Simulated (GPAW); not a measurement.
# Local fields in the response of BN

Qingsongite (BN) in the cubic space group F4̄3m, a = 3.615 Å. The run used PBE in GPAW, with local fields in the random-phase approximation (RPA), on a mesh of 16 × 16 × 16 k-points, with Lorentzian lines of 0.30 eV full width, widened afterwards by a Gaussian of 0.45 eV to dampen the ripples of the k-mesh.

An outer field makes the electrons answer unevenly within the cell, and that unevenness acts back on them. Leaving it out gives the dashed curve.

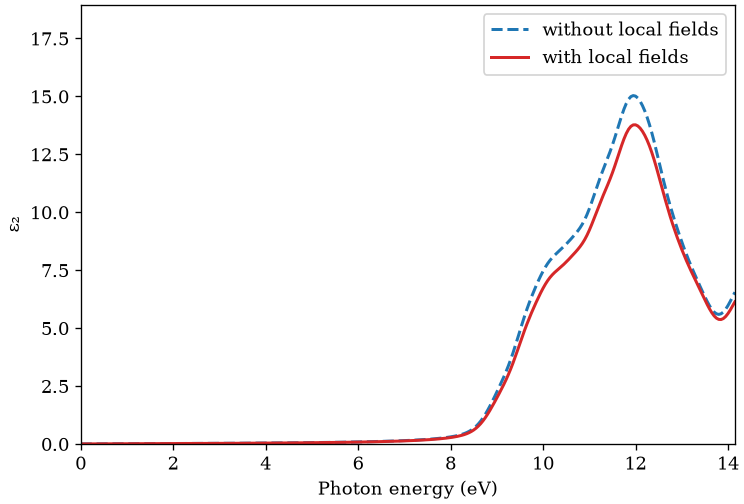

Local fields take the electrons' dielectric constant ε∞ from 4.72 to 4.53, a change of −4.0 %. Over the range shown they shrink the area under ε₂ by 8 %. The tallest peak of ε₂ stays near 12.0 eV while its height goes from 15.0 to 13.8.

Weak waves in the curves can still stem from the k-mesh. Excitons are missing, so measured absorption is stronger near its onset. The smallest gap of all, 4.40 eV on the mesh, is indirect; the weak absorption that sets in there needs phonons and is missing here. PBE as a rule gives too small gaps, so direct absorption probably starts at a higher energy in the real crystal.

Values given without a source come from calculations.

Wall times in the study that this comes from, which may hold more runs than are used here (GPAW, PBE, BN, 2 atoms, cutoff 500 eV), all on 1 thread of Arm Neoverse V2, shared host:

| run | k-mesh | local-field cutoff | wall time |
| --- | --- | --- | --- |
| SCF | 11×11×11 | – | 3.6 s |
| states at fixed density | 16×16×16 | – | 13 s |
| dielectric function | 16×16×16 | 60 eV | 2.9 s |

Each time is that of one step. Some steps read the files of earlier runs, which need not all be listed here.
